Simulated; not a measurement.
# SiH₄ (singlet): one geometry, many settings at distance H1–H2 along a hydrogen transfer = 0.745 Å

Aim: run SiH₄ (singlet) at one geometry under a spread of methods and options, and see what each costs and gives.

Program: an electronic-structure code, Gaussian basis. Level of theory: the settings change from run to run. These are calculated values, not measurements.

8 further runs of the same task are left out: 1 for a mislabelled method, 6 that didn't finish, 1 set aside as unsound or not needed.

### 1 The system

The geometry derives from fragments relaxed apart (PBE0/def2-TZVP) and kept rigid, so it is no stationary point. A hydrogen atom is moved between rigid fragments.

5 atoms, charge 0, spin multiplicity 1.

Atoms are counted from 1 here; the program's logs count them from 0.

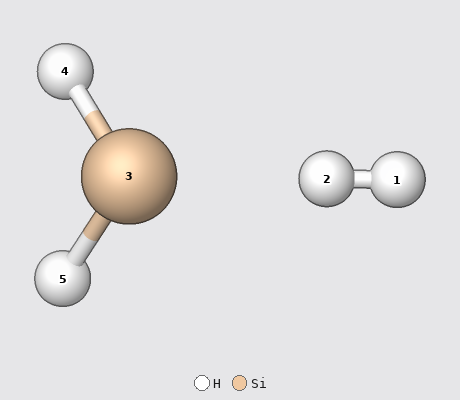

The geometry (hydrogen white, silicon light orange); atoms are numbered from 1 in the order of the file.

### 2 CCSD on UHF/def2-mTZVP

Input file in.yaml:

```yaml
crystal:
  periodic: [false, false, false]
  atoms:
    - {symbol: H, position_ang: [-2.717925, 0.054876, 0.000000]}
    - {symbol: H, position_ang: [-1.972925, 0.054876, 0.000000]}
    - {symbol: Si, position_ang: [0.116075, 0.054876, 0.000000]}
    - {symbol: H, position_ang: [0.728255, -0.819409, 1.090012]}
    - {symbol: H, position_ang: [0.728255, -0.819409, -1.090012]}
basis:
  gaussian: {orbitals: def2-mTZVP}
magnetization: {spin_polarized: true, initial_magnetization: 0}
correlation: {method: ccsd, electrons: valence}
scf: {lower_state_search: full}
```

Run with:

```console
$ dft run in.yaml --threads 1 --pin off --events-out ev --progress --plain --max-ram 2393MiB
```

Output:

```text
Functional definition: HF
  name "HF"
  cite "Fock, Z. Phys. 61, 126 (1930) doi:10.1007/BF01340294"
  parent pbe
  exchange = exact_x
  correlation = 0
329 factors; integrals over basis functions are off by at most 1.3e-3 eV
mean field evaluation 1: about -7921.4623 eV, gradient 6.3e0 eV
mean field evaluation 2: about -7921.4603 eV, gradient 6.3e0 eV
mean field evaluation 4: about -7921.9698 eV, gradient 3.3e-1 eV
mean field evaluation 8: about -7921.9721 eV, gradient 9.1e-4 eV
mean field evaluation 16: about -7922.0234 eV, gradient 1.5e-3 eV
mean field evaluation 32: about -7921.9721 eV, gradient 1.4e-5 eV
mean field evaluation 64: about -7921.9316 eV, gradient 8.2e-1 eV
mean field evaluation 96: about -7920.4497 eV, gradient 2.3e0 eV
mean field evaluation 128: about -7920.4371 eV, gradient 2.5e0 eV
mean field evaluation 160: about -7920.4650 eV, gradient 4.6e-1 eV
mean field -7922.02338768 eV, -291.1289897568 hartree, gradient 5.0e-6 eV, S^2 0.305031; 7 other end points of the search recorded, 0 dependent functions left out
determinant -7922.02338768 eV, -291.1289897568 hartree, with singles and doubles -7925.22184437 eV, -291.2465308722 hartree
determinant -7920.45322109 eV, -291.0712871989 hartree, with singles and doubles -7923.61387139 eV, -291.1874389550 hartree
determinant -7921.97207699 eV, -291.1271041238 hartree, with singles and doubles -7925.24683572 eV, -291.2474492876 hartree
determinant -7922.02338768 eV, -291.1289897568 hartree, with singles and doubles -7925.23308171 eV, -291.2469438368 hartree
determinant -7921.97207699 eV, -291.1271041238 hartree, with singles and doubles -7925.24231163 eV, -291.2472830302 hartree
5 core orbitals not correlated: weight in the atoms' cores, before any rotation towards them, 1.000 or more for the frozen orbitals, at most 0.000 for the correlated occupied ones
reference -7921.97207699 eV, -291.1271041238 hartree; 4, 4 occupied and 25, 25 virtual orbitals, 329 factors
second order -2.42579085 eV of doubles, -0.00000000 eV of singles
cycle   1  -3.27023557 eV  change   -9.3e-7 eV  update   1.8e-6
Total energy: -7925.24231256 eV, -291.2472830643 hartree
```

It took 1 s on 1 thread of Arm Neoverse V2, shared host.

From the report: ⟨S²⟩ of the determinant 0.000 (pure singlet: 0.00); correlation -3.2702 eV; T1 0.014; largest double amplitude 0.10.

### 3 HF/STO-3G

in.yaml: that of step 2 with these lines changed.

```diff
@@ -9,5 +9,5 @@
 basis:
-  gaussian: {orbitals: def2-mTZVP}
-magnetization: {spin_polarized: true, initial_magnetization: 0}
-correlation: {method: ccsd, electrons: valence}
-scf: {lower_state_search: full}
+  gaussian: {orbitals: STO-3G, point_charges: [{charge: -1.00, position_ang: [4.773, 0.867, -0.695]}]}
+magnetization: {spin_polarized: false}
+hamiltonian: {xc: hf}
+output: {forces: true, orbitals: {seedname: orbitals}}
```

The command is unchanged.

Output:

```text
Functional definition: HF
  name "HF"
  cite "Fock, Z. Phys. 61, 126 (1930) doi:10.1007/BF01340294"
  parent pbe
  exchange = exact_x
  correlation = 0
140 factors; integrals over basis functions are off by at most 3.3e-5 eV
mean field evaluation 1: about -7830.4021 eV, gradient 7.5e0 eV
mean field evaluation 2: about -7830.4145 eV, gradient 7.5e0 eV
mean field evaluation 4: about -7830.7169 eV, gradient 3.2e-1 eV
mean field evaluation 8: about -7830.7174 eV, gradient 1.4e-5 eV
mean field -7830.71743496 eV, -287.7735578837 hartree, gradient 1.8e-5 eV, S^2 0.000000; 0 other end points of the search recorded, 0 dependent functions left out
the calculation of the forces begins
reference -7830.71743496 eV, -287.7735578837 hartree; 9, 9 occupied and 4, 4 virtual orbitals, 140 factors
Total energy: -7830.71743496 eV, -287.7735578837 hartree
Atom 0 at    -2.717925     0.054876     0.000000 Å, force     0.888765    -0.225314     0.000115 eV/Å
Atom 1 at    -1.972925     0.054876     0.000000 Å, force    -1.931961     0.206639     0.000726 eV/Å
Atom 2 at     0.116075     0.054876     0.000000 Å, force     2.826474    -1.835001    -0.065336 eV/Å
Atom 3 at     0.728255    -0.819409     1.090012 Å, force    -0.819313     0.914189    -1.084915 eV/Å
Atom 4 at     0.728255    -0.819409    -1.090012 Å, force    -0.879047     0.921134     1.128027 eV/Å
Dipole moment:     0.107318     0.048350    -0.012988 e Å
```

Wall time 0.06 s (1 thread of Arm Neoverse V2, shared host).

### 4 CISD/6-31G

in.yaml: that of step 3 with these lines changed.

```diff
@@ -9,5 +9,4 @@
 basis:
-  gaussian: {orbitals: STO-3G, point_charges: [{charge: -1.00, position_ang: [4.773, 0.867, -0.695]}]}
-magnetization: {spin_polarized: false}
-hamiltonian: {xc: hf}
-output: {forces: true, orbitals: {seedname: orbitals}}
+  gaussian: {orbitals: 6-31G}
+correlation: {active_space: {ras: {orbitals: [4, 0, 12], electrons: 8, max_holes: 2, max_particles: 2}, fixed_orbitals: true}}
+accuracy: high
```

Launched as before.

Output:

```text
Functional definition: HF
  name "HF"
  cite "Fock, Z. Phys. 61, 126 (1930) doi:10.1007/BF01340294"
  parent pbe
  exchange = exact_x
  correlation = 0
461 factors; integrals over basis functions are off by at most 4.8e-9 eV
mean field evaluation 1: about -7920.3278 eV, gradient 7.4e0 eV
mean field evaluation 2: about -7920.3275 eV, gradient 7.4e0 eV
mean field evaluation 4: about -7920.6644 eV, gradient 3.2e-1 eV
mean field evaluation 8: about -7920.6654 eV, gradient 4.2e-7 eV
mean field -7920.66543538 eV, -291.0790859303 hartree, gradient 2.4e-8 eV, S^2 0.000000; 0 other end points of the search recorded, 0 dependent functions left out
reference -7920.66543538 eV, -291.0790859303 hartree; 9, 9 occupied and 12, 12 virtual orbitals, 461 factors
state -7923.02188225 eV, -291.1656837557 hartree
Total energy: -7923.02188225 eV, -291.1656837557 hartree
```

Wall time 0.36 s (1 thread of Arm Neoverse V2, shared host).

From the report: 1,681 determinants.

### 5 CCSDT(Q)/B/6-31G

in.yaml: that of step 4 with these lines changed.

```diff
@@ -10,3 +10,5 @@
   gaussian: {orbitals: 6-31G}
-correlation: {active_space: {ras: {orbitals: [4, 0, 12], electrons: 8, max_holes: 2, max_particles: 2}, fixed_orbitals: true}}
-accuracy: high
+magnetization: {spin_polarized: false}
+hamiltonian: {xc: {name: r2SCAN}, pseudopotentials: {relativity: none}}
+correlation: {method: ccsdt_q_b, electrons: valence}
+scf: {lower_state_search: full}
```

The command is unchanged.

Output:

```text
Functional definition: r2SCAN
  name "r2SCAN"
  cite "Furness, Kaplan, Ning, Perdew & Sun, J. Phys. Chem. Lett. 11, 8208 (2020) doi:10.1021/acs.jpclett.0c02405"
  cite "Furness, Kaplan, Ning, Perdew & Sun, J. Phys. Chem. Lett. 11, 9248 (2020) doi:10.1021/acs.jpclett.0c03077"
  parent r2scan
  parameter k0 = 0.174
  parameter k1 = 0.065
  parameter a1 = 4.9479
  exchange = r2scan_x(k0 = k0, k1 = k1, a1 = a1)
  correlation = r2scan_c
446 factors; integrals over basis functions are off by at most 9.9e-8 eV
mean field evaluation 1: about -7937.0962 eV, gradient 7.1e0 eV
mean field evaluation 2: about -7937.0844 eV, gradient 7.1e0 eV
mean field evaluation 4: about -7937.2826 eV, gradient 1.9e0 eV
mean field evaluation 8: about -7937.3163 eV, gradient 7.6e-3 eV
mean field evaluation 16: about -7937.3163 eV, gradient 1.4e-6 eV
mean field -7937.31632935 eV, -291.6909949973 hartree, gradient 1.4e-6 eV, S^2 0.000000; 0 other end points of the search recorded, 0 dependent functions left out; unrestricted orbitals would lower it
5 core orbitals not correlated: weight in the atoms' cores, before any rotation towards them, 1.000 or more for the frozen orbitals, at most 0.000 for the correlated occupied ones
reference -7920.45345277 eV, -291.0712957130 hartree; 4, 4 occupied and 12, 12 virtual orbitals, 446 factors
second order -1.82790459 eV of doubles, -0.13854334 eV of singles
cycle   1  -2.41870120 eV  change   -4.6e-1 eV  update   6.2e-2
cycle   2  -2.67048036 eV  change   -2.5e-1 eV  update   2.8e-2
cycle   3  -2.68451663 eV  change   -1.4e-2 eV  update   9.0e-3
cycle   4  -2.68755712 eV  change   -3.0e-3 eV  update   4.9e-3
cycle   5  -2.68776123 eV  change   -2.0e-4 eV  update   2.0e-3
cycle   6  -2.68728987 eV  change    4.7e-4 eV  update   7.8e-4
cycle   7  -2.68745765 eV  change   -1.7e-4 eV  update   3.3e-4
cycle   8  -2.68753183 eV  change   -7.4e-5 eV  update   1.0e-4
cycle   9  -2.68749555 eV  change    3.6e-5 eV  update   3.4e-5
cycle  10  -2.68749061 eV  change    4.9e-6 eV  update   1.1e-5
cycle  11  -2.68748958 eV  change    1.0e-6 eV  update   5.2e-6
cycle  12  -2.68749096 eV  change   -1.4e-6 eV  update   2.2e-6
cycle  13  -2.68749063 eV  change    3.3e-7 eV  update   1.1e-6
cycle  14  -2.68748964 eV  change    9.9e-7 eV  update   5.8e-7
perturbative correction -0.00159914 eV, -0.0000587672 hartree
Total energy: -7923.14254155 eV, -291.1701179029 hartree
```

Wall time 1.4 s (1 thread of Arm Neoverse V2, shared host).

From the report: correlation -2.6891 eV; T1 0.019; largest double amplitude 0.11. The orbitals are Kohn-Sham ones, so correlation energy and T1 don't compare with those on Hartree-Fock orbitals.

### 6 CASSCF(4,5)/6-31G*

in.yaml: that of step 5 with these lines changed.

```diff
@@ -9,6 +9,4 @@
 basis:
-  gaussian: {orbitals: 6-31G}
-magnetization: {spin_polarized: false}
-hamiltonian: {xc: {name: r2SCAN}, pseudopotentials: {relativity: none}}
-correlation: {method: ccsdt_q_b, electrons: valence}
-scf: {lower_state_search: full}
+  gaussian: {orbitals: "6-31G*", point_charges: [{charge: -0.50, position_ang: [4.663, -0.841, 0.678]}]}
+correlation: {active_space: {window: {electrons: 4, orbitals: 5}}}
+output: {forces: true}
```

Launched as before.

Output:

```text
Functional definition: HF
  name "HF"
  cite "Fock, Z. Phys. 61, 126 (1930) doi:10.1007/BF01340294"
  parent pbe
  exchange = exact_x
  correlation = 0
293 factors; integrals over basis functions are off by at most 1.0e-3 eV
mean field evaluation 1: about -7921.0869 eV, gradient 8.3e0 eV
mean field evaluation 2: about -7921.0879 eV, gradient 8.3e0 eV
mean field evaluation 4: about -7921.4934 eV, gradient 3.6e-1 eV
mean field evaluation 8: about -7921.4945 eV, gradient 9.3e-5 eV
mean field -7921.49446434 eV, -291.1095521826 hartree, gradient 9.5e-7 eV, S^2 0.000000; 0 other end points of the search recorded, 0 dependent functions left out
reference -7921.49446434 eV, -291.1095521826 hartree; 9, 9 occupied and 18, 18 virtual orbitals, 293 factors
state -7922.71375395 eV, -291.1543602495 hartree
2 active orbitals were swapped for others, from the solution at -7922.41267423 eV, -291.1432957739 hartree to that at -7922.58097311 eV, -291.1494806435 hartree; typed "places" are swapped only where nearly empty or full, and so, without "given_window_search", are "orbital_numbers", "shells" and a window whose orbitals a file names under [Active]
2 active orbitals were swapped for others, from the solution at -7922.58097311 eV, -291.1494806435 hartree to that at -7922.71375395 eV, -291.1543602495 hartree; typed "places" are swapped only where nearly empty or full, and so, without "given_window_search", are "orbital_numbers", "shells" and a window whose orbitals a file names under [Active]
the calculation of the forces begins
Total energy: -7922.71375395 eV, -291.1543602495 hartree
Atom 0 at    -2.717925     0.054876     0.000000 Å, force    -0.811442    -0.222921     0.001402 eV/Å
Atom 1 at    -1.972925     0.054876     0.000000 Å, force    -0.359625     0.049988    -0.000903 eV/Å
Atom 2 at     0.116075     0.054876     0.000000 Å, force     2.049501    -0.045378     0.048623 eV/Å
Atom 3 at     0.728255    -0.819409     1.090012 Å, force    -0.453644     0.106794    -0.092237 eV/Å
Atom 4 at     0.728255    -0.819409    -1.090012 Å, force    -0.410813     0.084240     0.049216 eV/Å
Dipole moment:    -0.008106    -0.035858     0.015369 e Å
```

Wall time 0.87 s (1 thread of Arm Neoverse V2, shared host).

From the report: 100 determinants; active occupations 1.98, 1.92, 0.07, 0.02, 0.02.

### 7 CCSD/STO-3G

in.yaml: that of step 6 with these lines changed.

```diff
@@ -9,4 +9,6 @@
 basis:
-  gaussian: {orbitals: "6-31G*", point_charges: [{charge: -0.50, position_ang: [4.663, -0.841, 0.678]}]}
-correlation: {active_space: {window: {electrons: 4, orbitals: 5}}}
-output: {forces: true}
+  gaussian: {orbitals: STO-3G}
+magnetization: {spin_polarized: false}
+hamiltonian: {xc: {name: B3LYP}}
+correlation: {method: ccsd, electrons: all}
+scf: {lower_state_search: off}
```

The command is unchanged.

Output:

```text
Functional definition: B3LYP
  name "B3LYP"
  cite "Stephens, Devlin, Chabalowski & Frisch, J. Phys. Chem. 98, 11623 (1994) doi:10.1021/j100096a001"
  cite "Becke, Phys. Rev. A 38, 3098 (1988) doi:10.1103/PhysRevA.38.3098"
  cite "Lee, Yang & Parr, Phys. Rev. B 37, 785 (1988) doi:10.1103/PhysRevB.37.785"
  cite "Vosko, Wilk & Nusair, Can. J. Phys. 58, 1200 (1980) doi:10.1139/p80-159"
  parameter a0 = 0.2
  parameter ax = 0.72
  parameter ac = 0.81
  exchange = (1 - a0 - ax)*slater_x + ax*b88_x + a0*exact_x
  correlation = (1 - ac)*vwn_rpa_c + ac*lyp_c
these checks for a lower state are left out or cut short: stability, starts, cluster_reference, orbital_swaps, neighbouring_geometries, increment
140 factors; integrals over basis functions are off by at most 3.3e-5 eV
mean field evaluation 1: about -7846.9757 eV, gradient 1.2e1 eV
mean field evaluation 2: about -7846.9590 eV, gradient 1.2e1 eV
mean field evaluation 4: about -7847.5003 eV, gradient 2.2e-1 eV
mean field evaluation 8: about -7847.5004 eV, gradient 6.4e-4 eV
mean field -7847.50041655 eV, -288.3903210814 hartree, gradient 4.2e-6 eV, S^2 0.000000; 0 other end points of the search recorded, 0 dependent functions left out
reference -7830.42988298 eV, -287.7629905436 hartree; 9, 9 occupied and 4, 4 virtual orbitals, 140 factors
second order -1.44752427 eV of doubles, -0.13091083 eV of singles
cycle   1  -2.00220605 eV  change   -4.3e-1 eV  update   6.0e-2
cycle   2  -2.26418631 eV  change   -2.6e-1 eV  update   2.6e-2
cycle   3  -2.27040435 eV  change   -6.2e-3 eV  update   6.1e-3
cycle   4  -2.27194211 eV  change   -1.5e-3 eV  update   2.6e-3
cycle   5  -2.27156425 eV  change    3.8e-4 eV  update   7.6e-4
cycle   6  -2.27141081 eV  change    1.5e-4 eV  update   2.5e-4
cycle   7  -2.27151157 eV  change   -1.0e-4 eV  update   9.0e-5
cycle   8  -2.27152396 eV  change   -1.2e-5 eV  update   4.2e-5
cycle   9  -2.27150551 eV  change    1.8e-5 eV  update   1.9e-5
Total energy: -7832.70138850 eV, -287.8464668316 hartree
Checks for a lower state left out: stability, starts, cluster_reference, orbital_swaps, neighbouring_geometries, increment
```

Wall time 0.24 s (1 thread of Arm Neoverse V2, shared host).

From the report: correlation -2.2715 eV; T1 0.010; largest double amplitude 0.12. The orbitals are Kohn-Sham ones, so correlation energy and T1 don't compare with those on Hartree-Fock orbitals.

### 8 CISDTQ/STO-3G

in.yaml: that of step 7 with these lines changed.

```diff
@@ -10,5 +10,2 @@
   gaussian: {orbitals: STO-3G}
-magnetization: {spin_polarized: false}
-hamiltonian: {xc: {name: B3LYP}}
-correlation: {method: ccsd, electrons: all}
-scf: {lower_state_search: off}
+correlation: {active_space: {ras: {orbitals: [9, 0, 4], electrons: 18, max_holes: 4, max_particles: 4}, fixed_orbitals: true}}
```

The command is unchanged.

Output:

```text
Functional definition: HF
  name "HF"
  cite "Fock, Z. Phys. 61, 126 (1930) doi:10.1007/BF01340294"
  parent pbe
  exchange = exact_x
  correlation = 0
140 factors; integrals over basis functions are off by at most 3.3e-5 eV
mean field evaluation 1: about -7830.2803 eV, gradient 7.4e0 eV
mean field evaluation 2: about -7830.2922 eV, gradient 7.4e0 eV
mean field evaluation 4: about -7830.5919 eV, gradient 3.2e-1 eV
mean field evaluation 8: about -7830.5924 eV, gradient 2.2e-6 eV
mean field -7830.59243827 eV, -287.7689643403 hartree, gradient 2.3e-6 eV, S^2 0.000000; 0 other end points of the search recorded, 0 dependent functions left out
reference -7830.59243827 eV, -287.7689643403 hartree; 9, 9 occupied and 4, 4 virtual orbitals, 140 factors
state -7832.71100397 eV, -287.8468201938 hartree
Total energy: -7832.71100397 eV, -287.8468201938 hartree
```

Run time: 0.36 s. Hardware: 1 thread of Arm Neoverse V2, shared host.

From the report: 44,637 determinants.

### 9 CCSDT on UHF/def2-SVP

in.yaml: that of step 8 with these lines changed.

```diff
@@ -9,3 +9,4 @@
 basis:
-  gaussian: {orbitals: STO-3G}
-correlation: {active_space: {ras: {orbitals: [9, 0, 4], electrons: 18, max_holes: 4, max_particles: 4}, fixed_orbitals: true}}
+  gaussian: {orbitals: def2-SVP}
+magnetization: {spin_polarized: true, initial_magnetization: 0}
+correlation: {method: ccsdt, electrons: outside_noble_gas}
```

Launched as before.

Output:

```text
Functional definition: HF
  name "HF"
  cite "Fock, Z. Phys. 61, 126 (1930) doi:10.1007/BF01340294"
  parent pbe
  exchange = exact_x
  correlation = 0
611 factors; integrals over basis functions are off by at most 2.0e-7 eV
mean field evaluation 1: about -7919.0253 eV, gradient 6.3e0 eV
mean field evaluation 2: about -7919.0251 eV, gradient 6.3e0 eV
mean field evaluation 4: about -7919.4884 eV, gradient 3.0e-1 eV
mean field evaluation 8: about -7919.4906 eV, gradient 1.5e-6 eV
mean field evaluation 16: about -7919.5587 eV, gradient 4.8e-5 eV
mean field evaluation 32: about -7919.4906 eV, gradient 1.5e-6 eV
mean field evaluation 64: about -7917.9429 eV, gradient 2.0e0 eV
mean field evaluation 96: about -7917.9902 eV, gradient 9.6e-1 eV
mean field evaluation 128: about -7917.8733 eV, gradient 2.5e0 eV
mean field -7919.55870075 eV, -291.0384141829 hartree, gradient 1.2e-6 eV, S^2 0.343964; 5 other end points of the search recorded, 0 dependent functions left out
determinant -7919.55870075 eV, -291.0384141829 hartree, with singles and doubles -7923.63156062 eV, -291.1880890223 hartree
determinant -7918.00451960 eV, -290.9812990791 hartree, with singles and doubles -7921.97335941 eV, -291.1271512520 hartree
determinant -7919.49055075 eV, -291.0359097166 hartree, with singles and doubles -7923.65385570 eV, -291.1889083515 hartree
determinant -7919.55870075 eV, -291.0384141829 hartree, with singles and doubles -7923.64186744 eV, -291.1884677912 hartree
determinant -7919.49055075 eV, -291.0359097166 hartree, with singles and doubles -7923.65366020 eV, -291.1889011671 hartree
5 core orbitals not correlated: weight in the atoms' cores, before any rotation towards them, 1.000 or more for the frozen orbitals, at most 0.000 for the correlated occupied ones
reference -7919.49055075 eV, -291.0359097166 hartree; 4, 4 occupied and 29, 29 virtual orbitals, 611 factors
second order -3.20944544 eV of doubles, -0.00000000 eV of singles
cycle   1  -3.87098328 eV  change   -6.6e-1 eV  update   7.0e-2
cycle   2  -4.23000135 eV  change   -3.6e-1 eV  update   3.2e-2
cycle   3  -4.25270920 eV  change   -2.3e-2 eV  update   1.1e-2
cycle   4  -4.25808693 eV  change   -5.4e-3 eV  update   6.0e-3
cycle   5  -4.25796161 eV  change    1.3e-4 eV  update   2.5e-3
cycle   6  -4.25713158 eV  change    8.3e-4 eV  update   1.3e-3
cycle   7  -4.25764910 eV  change   -5.2e-4 eV  update   6.0e-4
cycle   8  -4.25784534 eV  change   -2.0e-4 eV  update   2.4e-4
cycle   9  -4.25771303 eV  change    1.3e-4 eV  update   9.9e-5
cycle  10  -4.25767006 eV  change    4.3e-5 eV  update   4.8e-5
cycle  11  -4.25769749 eV  change   -2.7e-5 eV  update   2.8e-5
cycle  12  -4.25770017 eV  change   -2.7e-6 eV  update   1.5e-5
cycle  13  -4.25770199 eV  change   -1.8e-6 eV  update   6.5e-6
cycle  14  -4.25769335 eV  change    8.6e-6 eV  update   2.4e-6
cycle  15  -4.25769088 eV  change    2.5e-6 eV  update   1.0e-6
cycle  16  -4.25769091 eV  change   -2.8e-8 eV  update   4.4e-7
Total energy: -7923.74824166 eV, -291.1923769715 hartree
```

Wall time 4.2 s (1 thread of Arm Neoverse V2, shared host).

From the report: ⟨S²⟩ of the determinant 0.000 (pure singlet: 0.00); correlation -4.2577 eV; T1 0.013; largest double amplitude 0.12.

### 10 All runs side by side

| level | correlated | functions | energy (eV) | time |
| --- | --- | --- | --- | --- |
| CCSD on UHF/def2-mTZVP | valence | 34 | -7925.2423 | 1 s |
| HF/STO-3G (beside a point charge) |  | 13 | -7830.7174 | 0.06 s |
| CISD/6-31G | outside noble gas | 21 | -7923.0219 | 0.36 s |
| CCSDT(Q)/B/6-31G (on r2SCAN orbitals) | valence | 21 | -7923.1425 | 1.4 s |
| CASSCF(4,5)/6-31G* (beside a point charge) |  | 27 | -7922.7138 | 0.87 s |
| CCSD/STO-3G (on B3LYP orbitals) | all | 13 | -7832.7014 | 0.24 s |
| CISDTQ/STO-3G | all | 13 | -7832.7110 | 0.36 s |
| CCSDT on UHF/def2-SVP | outside noble gas | 38 | -7923.7482 | 4.2 s |

### 11 Results

| quantity | value |
| --- | --- |
| runs | 8 |
| quickest | HF/STO-3G (beside a point charge), 0.06 s |
| slowest | CCSDT on UHF/def2-SVP, 4.2 s |

**Reading.** Total energies in different bases, with other cores or another treatment of relativity can't be set against each other. CCSDT on UHF/def2-SVP took 71 times as long as HF/STO-3G (beside a point charge); the jobs differ in more than the method.
